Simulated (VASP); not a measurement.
# Density of states of SrMoO₄

SrMoO₄ in the tetragonal space group I4₁/a, with a = 5.390 Å and c = 11.912 Å. Computed with PBEsol in VASP (8 × 8 × 8 k-points). The cell was relaxed with PBEsol. Zero is the top of the valence band.

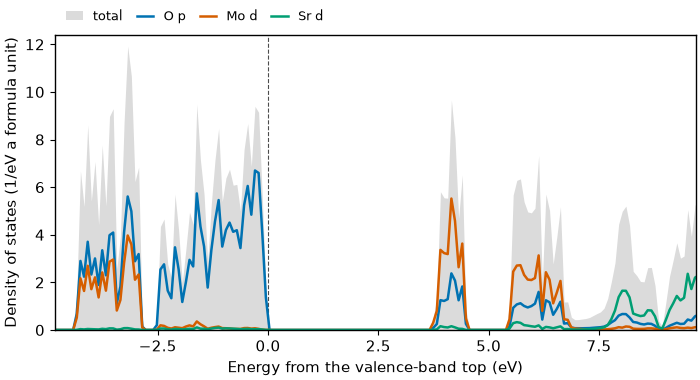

A gap of 3.70 eV parts the filled from the empty states on this mesh. The filled states reach without a break from zero down to about −2.5 eV and hold 14 electrons a formula unit; taken together they are mostly O p (about 65 %). The next group, from −4.3 to −2.9 eV, holds 10 electrons: a mix of O p (45 %) and Mo d (30 %). The run's other 24 electrons a formula unit lie deeper. In the first eV above the gap the states are mostly Mo d (about 55 %), then O p (25 %). PBEsol as a rule gives too small a gap, so the measured one is probably larger. The curves by orbital and the shares of the total count only what lies inside spheres round the atoms; the rest lies between them.

Run time: 2.3 min on 8 MPI ranks of Intel Xeon Platinum 8259CL at 2.50GHz (Skylake/Cascade Lake), shared host (VASP, SCF and DOS, PBEsol, SrMoO4, 12 atoms, k-mesh 8×8×8, cutoff 520 eV).
